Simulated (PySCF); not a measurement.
**Run report: CH₇B₂Ga, excited-state calculation**

CH₇B₂Ga, SMILES CB[BH][GaH2], computed with TDDFT (TPSSh)/6-31G*, RKS (PySCF 2.14.0).

The geometry comes from this level: GFN2-xTB.

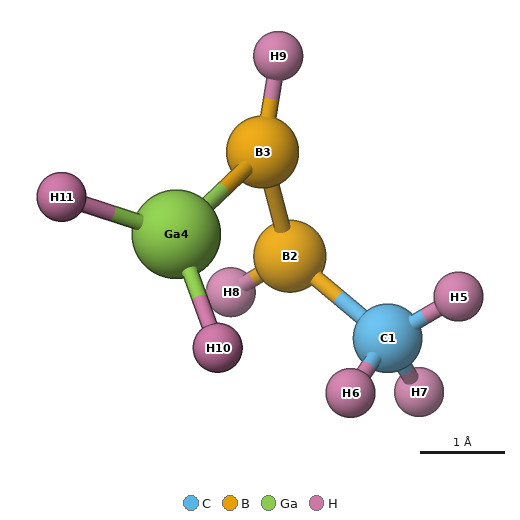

**Figure 1.** The input geometry (ball-and-stick view, seen at a tilt; atoms are numbered from 1 in the order of the input). Sticks mark near contacts. Bond lengths as drawn: B–B 1.58 Å, B–C 1.60 Å, B–Ga 2.14 Å, B–H 1.17 to 1.18 Å, C–H 1.09 to 1.10 Å and Ga–H 1.62 to 1.63 Å.

The input (job.py)
```python
from pyscf import gto, dft, tdscf

mol = gto.M(
    atom='start.xyz',
    basis='6-31g*',
    verbose=4,
    max_memory=1860,
    spin=0,
)

ks = dft.RKS(mol)
ks.xc = 'tpssh'
ks.conv_tol = 0.0001
ks.grids.level = 4
ks.kernel()

energy = ks.e_tot
print('Final energy', energy)

td = tdscf.TDDFT(ks)
td.nstates = 3
td.kernel()
td.analyze()
roots = td.e * 27.211386
osc = td.oscillator_strength()
print('state   eV      nm      f')
for i, (w, f) in enumerate(zip(roots, osc), 1):
    print('%3d %9.4f %8.1f %9.5f' % (i, w, 1239.842 / w, f))
```

File start.xyz
```
11
CH7B2Ga
C     -1.133650     1.141640     0.226540
B     -0.850150    -0.368550     0.661680
B      0.626890    -0.762110     1.044990
Ga     1.496710    -0.826350    -0.911120
H     -0.557930     1.884600     0.775730
H     -0.826740     1.214480    -0.825690
H     -2.182970     1.422520     0.272860
H     -1.712760    -1.133830     0.403430
H      1.338520    -0.934850     1.956130
H      1.292770     0.298870    -2.062580
H      2.509290    -1.936440    -1.541970
```

Launch command:
```bash
OMP_NUM_THREADS=1 python job.py
```

Log
```
PySCF version 2.14.0

[INPUT] num. atoms = 11
[INPUT] num. electrons = 54
[INPUT] charge = 0
[INPUT] spin (= nelec alpha-beta = 2S) = 0
[INPUT] symmetry False subgroup None
[INPUT] Mole.unit = angstrom
[INPUT] Symbol           X                Y                Z      unit          X                Y                Z       unit  Magmom
[INPUT]  1 C     -1.133650000000   1.141640000000   0.226540000000 AA   -2.142288021113   2.157386932848   0.428098556259 Bohr   0.0
[INPUT]  2 B     -0.850150000000  -0.368550000000   0.661680000000 AA   -1.606550664799  -0.696458563208   1.250393982102 Bohr   0.0
[INPUT]  3 B      0.626890000000  -0.762110000000   1.044990000000 AA    1.184650410229  -1.440179176792   1.974744902909 Bohr   0.0
[INPUT]  4 Ga     1.496710000000  -0.826350000000  -0.911120000000 AA    2.828371987898  -1.561575183034  -1.721767266614 Bohr   0.0
[INPUT]  5 H     -0.557930000000   1.884600000000   0.775730000000 AA   -1.054334896679   3.561377854355   1.465917246609 Bohr   0.0
[INPUT]  6 H     -0.826740000000   1.214480000000  -0.825690000000 AA   -1.562312176223   2.295034583762  -1.560327963792 Bohr   0.0
[INPUT]  7 H     -2.182970000000   1.422520000000   0.272860000000 AA   -4.125215438142   2.688173206716   0.515630670349 Bohr   0.0
[INPUT]  8 H     -1.712760000000  -1.133830000000   0.403430000000 AA   -3.236647317110  -2.142628171816   0.762372210433 Bohr   0.0
[INPUT]  9 H      1.338520000000  -0.934850000000   1.956130000000 AA    2.529436212253  -1.766610467550   3.696549964045 Bohr   0.0
[INPUT] 10 H      1.292770000000   0.298870000000  -2.062580000000 AA    2.442981242054   0.564782446849  -3.897711310005 Bohr   0.0
[INPUT] 11 H      2.509290000000  -1.936440000000  -1.541970000000 AA    4.741870867110  -3.659341256653  -2.913900992296 Bohr   0.0

nuclear repulsion = 194.861003158104
number of shells = 44
number of NR pGTOs = 204
number of NR cGTOs = 88
basis = 6-31g*
ecp = {}

******** <class 'pyscf.dft.rks.RKS'> ********
method = RKS
initial guess = minao
damping factor = 0
level_shift factor = 0
DIIS = <class 'pyscf.scf.diis.CDIIS'>
diis_start_cycle = 1
diis_space = 8
diis_damp = 0
SCF conv_tol = 0.0001
SCF conv_tol_grad = None
SCF max_cycles = 50
direct_scf = True
direct_scf_tol = 1e-13
XC library pyscf.dft.libxc version 7.0.0
    S. Lehtola, C. Steigemann, M. J.T. Oliveira, and M. A.L. Marques.,  SoftwareX 7, 1–5 (2018)
XC functionals = tpssh
radial grids:
    Treutler-Ahlrichs [JCP 102, 346 (1995); DOI:10.1063/1.469408] (M4) radial grids

becke partition: Becke, JCP 88, 2547 (1988); DOI:10.1063/1.454033
pruning grids: <function nwchem_prune>
grids dens level: 4
symmetrized grids: False
atomic radii adjust function: <function treutler_atomic_radii_adjust>
small_rho_cutoff = 0
Set gradient conv threshold to 0.01
Initial guess from minao.
tot grids = 225152
init E= -2015.92031536014
  HOMO = -0.283771347184492  LUMO = -0.164740816264245  gap/eV = 3.23899
cycle= 1 E= -2016.42743876469  delta_E= -0.507  |g|= 0.697  |ddm|= 2.86
  HOMO = -0.197313829516575  LUMO = -0.112213870753598  gap/eV = 2.31569
cycle= 2 E= -2016.34084143524  delta_E= 0.0866  |g|= 0.998  |ddm|= 1.35
  HOMO = -0.233159459936496  LUMO = -0.103600030129146  gap/eV = 3.52549
cycle= 3 E= -2016.51043273483  delta_E= -0.17  |g|= 0.0416  |ddm|= 0.888
  HOMO = -0.242597970446889  LUMO = -0.11009765959534  gap/eV = 3.60552
cycle= 4 E= -2016.51091977259  delta_E= -0.000487  |g|= 0.0254  |ddm|= 0.0997
  HOMO = -0.240533235086214  LUMO = -0.108067591239785  gap/eV = 3.60457
cycle= 5 E= -2016.51115059028  delta_E= -0.000231  |g|= 0.00727  |ddm|= 0.0374
  HOMO = -0.24045605452255  LUMO = -0.10801014100612  gap/eV = 3.60404
cycle= 6 E= -2016.51116504471  delta_E= -1.45e-05  |g|= 0.00112  |ddm|= 0.00726
  HOMO = -0.240511287237518  LUMO = -0.108058131006243  gap/eV = 3.60423
Extra cycle  E= -2016.51116497426  delta_E= 7.05e-08  |g|= 0.00129  |ddm|= 0.00234
converged SCF energy = -2016.51116497426
Final energy -2016.5111649742566

******** <class 'pyscf.tdscf.rks.TDDFT'> for <class 'pyscf.dft.rks.RKS'> ********
nstates = 3 singlet
deg_eia_thresh = 1.000e-03
wfnsym = None
conv_tol = 1e-05
eigh lindep = 1e-12
eigh level_shift = 0
eigh max_cycle = 100

Excitation energies (eV)
[3.09663628 4.04343215 4.57511881]

** Singlet excitation energies and oscillator strengths **
      27 -> 28        0.70248
      26 -> 28       -0.70171
      27 -> 29        0.66832
      27 -> 30       -0.16786

** Transition electric dipole moments (AU) **
state          X           Y           Z        Dip. S.      Osc.
  1         0.2028     -0.0137     -0.0575      0.0446      0.0034
  2         0.1240      0.0323     -0.1985      0.0558      0.0055
  3        -0.4709      0.1284      0.2395      0.2956      0.0331

** Transition velocity dipole moments (imaginary part, AU) **
state          X           Y           Z        Dip. S.      Osc.
  1         0.0264     -0.0022     -0.0041      0.0007      0.0042
  2         0.0190      0.0093     -0.0269      0.0012      0.0053
  3        -0.0871      0.0132      0.0353      0.0090      0.0357

** Transition magnetic dipole moments (imaginary part, AU) **
state          X           Y           Z
  1        -0.2972     -0.6183     -0.5480
  2         0.2199     -0.0614     -0.7364
  3        -0.6160      1.2020     -0.6092
state   eV      nm      f
  1    3.0966    400.4   0.00338
  2    4.0434    306.6   0.00553
  3    4.5751    271.0   0.03314
```

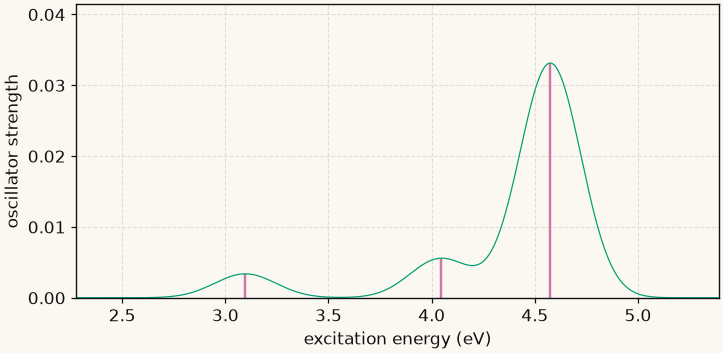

**Figure 2.** Computed excitations as sticks (degenerate states added up, dark ones marked on the axis), with a Gaussian envelope of 0.35 eV full width at half maximum, scaled to the tallest. Of the 3 states the lowest lies at 3.10 eV (f = 0.003); the strongest line is at 4.58 eV, or 271 nm (f = 0.033).

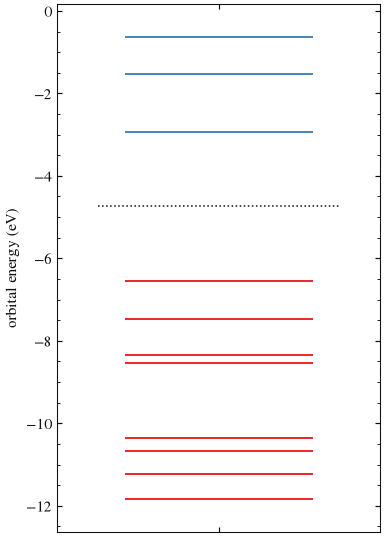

**Figure 3.** Orbital energies near the frontier; the dotted line parts filled from empty levels, and levels within 0.02 eV of each other stand side by side. Highest filled −6.54 eV, lowest empty −2.94 eV, 3.60 eV apart.

Results in brief

| quantity | value |
| --- | --- |
| outcome | converged |
| total energy | −2016.511165 hartree |
| basis functions | 88 |
| HOMO | −6.54 eV |
| LUMO | −2.94 eV |
| dipole moment | 1.04 D |
| lowest excitation | 3.10 eV |
| hardware | 1 thread of Arm Neoverse V2, 24 GiB of memory available, shared host |
| wall time | 14 min |
| peak memory | 0.9 GiB |
